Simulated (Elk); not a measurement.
# Electronic density of states of SrCo₂As₂, spin by spin

SrCo₂As₂ (space group I4/mmm, No. 139); a = 3.982 Å and c = 11.449 Å. A PBE calculation by Elk (12 × 12 × 12 k-points). The cell is a computed one from the Materials Project. Zero is the Fermi level. The minority spin is drawn downwards.

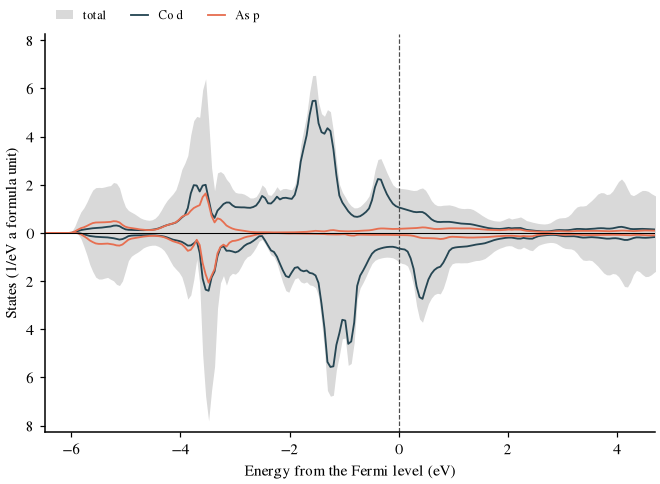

The majority spin holds 1.08 more electrons a formula unit than the minority spin, so the spin moment is 1.08 μB. At the Fermi level the majority spin has 1.9 and the minority spin 1.2 states per eV and formula unit, 1.5 times as many in the majority spin. The Co d states of the majority spin lie lower: their centre is at −1.5 eV, that of the minority spin at −1.0 eV, a splitting by exchange of 0.5 eV. PBE tends to exaggerate the moments of weak itinerant magnets. Of the few simple magnetic orders tried, parallel moments have the lowest energy. That alone doesn't make SrCo₂As₂ a ferromagnet, since spirals and orders with longer periods weren't among them. The curves by orbital count only what lies inside spheres round the atoms.

Cost of the run (Elk, PBE, LAPW, spin-polarised, SrCo2As2, 5 atoms, k-mesh 12×12×12): 8.9 min of wall time on 4 threads of Arm Neoverse V1, shared host.
